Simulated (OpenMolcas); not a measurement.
# CO (carbon monoxide) at SCAN/ANO-S-VDZP (Cholesky decomposition)

What is the vertical electron affinity of CO (carbon monoxide) at SCAN/ANO-S-VDZP (Cholesky decomposition)? 

The calculation is run with OpenMolcas 26.06.

**Measured values to compare with.**

From NIST CCCBDB, for the gas: dipole moment 0.11 D.

The results are compared with them further down.

### Step 1. The system as given

CO has 2 atoms, charge 0, and is taken as a singlet. SMILES: `[C-]#[O+]`. Geometry: relaxed at PBE0-D4/def2-TZVP.

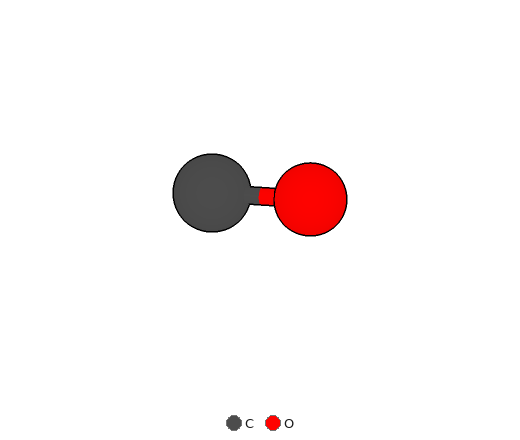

The structure, seen from a chosen angle (carbon dark grey, oxygen red).

### Step 2. The energy at SCAN/ANO-S-VDZP (Cholesky decomposition)

job.inp

```
&GATEWAY
Coord
2
bohr
C      0.90687957    -0.29309652     0.46714030
O     -0.90687957     0.29309652    -0.46714030
Basis = ANO-S-VDZP
Group = NoSym
&SEWARD
Low
&SCF
KSDFT = 2
1.0 MGGA_X_SCAN
1.0 MGGA_C_SCAN
PrOrbitals = 0
```

Started as:

```console
export MOLCAS_MEM=1860
pymolcas job.inp > job.log
```

What it wrote (excerpt; [...] marks lines left out):

```text
--- Start Module: gateway ---
[...]
--- Stop Module: gateway /rc=_RC_ALL_IS_WELL_ ---
--- Start Module: seward ---
[...]
      Basis functions           28
--- Stop Module: seward /rc=_RC_ALL_IS_WELL_ ---
--- Start Module: scf ---
[...]
       Convergence after  12 Iterations
[...]
::    Total KS-DFT energy                            -113.2902790686
[...]
      Total spin, S                                     0.0000000000
[...]
      Total electronic charge=   14.000000
      Total            charge=   -0.000000
[...]
      Dipole Moment (debye):
      Origin of the operator (angstrom)=   -0.0685    0.0221   -0.0353
                   X= -1.5031E-01               Y=  4.8605E-02               Z= -7.7461E-02           Total=  1.7594E-01
      Quadrupole Moment (debye*angstrom):
[...]
--- Stop Module: scf /rc=_RC_ALL_IS_WELL_ ---
[...]
```

Run time: 2.3 s. Hardware: 1 thread of Arm Neoverse V2, shared host; peak memory 0.081 GiB.

### Step 3. The doublet anion

job.inp

```
&GATEWAY
 Coord
 2
 bohr
 C      0.90687957    -0.29309652     0.46714030
 O     -0.90687957     0.29309652    -0.46714030
 Basis=ANO-S-VDZP
 Group=NoSym

&SEWARD
 Low

&SCF
 UHF
 Charge=-1
 Spin=2
 KSDFT=2
 1.0 MGGA_X_SCAN
 1.0 MGGA_C_SCAN
 PrOrbitals=0
```

Started as:

```console
export MOLCAS_MEM=1860
pymolcas job.inp > job.log
```

What it wrote (excerpt; [...] marks lines left out):

```text
--- Start Module: gateway ---
[...]
--- Stop Module: gateway /rc=_RC_ALL_IS_WELL_ ---
--- Start Module: seward ---
[...]
      Basis functions           28
--- Stop Module: seward /rc=_RC_ALL_IS_WELL_ ---
--- Start Module: scf ---
[...]
       Convergence after  33 Iterations
[...]
::    Total KS-DFT energy                            -113.2217639444
[...]
      Total spin, S                                     0.5012707969
[...]
      Total electronic charge=   15.000000
      Total            charge=   -1.000000
[...]
      Dipole Moment (debye):
      Origin of the operator (angstrom)=   -0.0685    0.0221   -0.0353
                   X= -2.5072E+00               Y=  8.1034E-01               Z= -1.2915E+00           Total=  2.9344E+00
      Center of Charge (angstrom)
[...]
--- Stop Module: scf /rc=_RC_ALL_IS_WELL_ ---
[...]
```

Run time: 5.1 s. Hardware: 1 thread of Arm Neoverse V2, shared host; peak memory 0.081 GiB.

### Step 4. Outcome

At SCAN/ANO-S-VDZP (Cholesky decomposition):

| quantity | value |
| --- | --- |
| singlet CO: total energy | -113.29028 Eh |
| singlet CO: dipole moment | 0.18 D |
| singlet CO: HOMO energy | -9.55 eV |
| singlet CO: LUMO energy | -1.68 eV |
| singlet CO: HOMO–LUMO gap | 7.86 eV |
| doublet anion: total energy | -113.22176 Eh |
| doublet anion: HOMO energy (highest over α and β) | 5.27 eV |
| doublet anion: LUMO energy (lowest over α and β) | 5.98 eV |
| doublet anion: ⟨S²⟩ | 0.753 |
| vertical electron affinity (to the doublet anion) | -1.864 eV |

This program's gradients are faulty for this kind of reference, so any forces in the log (doublet anion) can't be trusted; the energy can. The anion lies 1.86 eV (180 kJ/mol) above the neutral: the electron isn't bound at this level, and such a value depends on the basis. Without diffuse functions anions come out too high. At SCAN/ANO-S-VDZP: The measured dipole moment is 0.11 D (NIST CCCBDB); the computed value is 0.07 D (60 %) too high. The HOMO (doublet anion) lies at positive energy, 5.27 eV, as semi-local functionals often give for anions; only total energies tell whether the electron is bound.
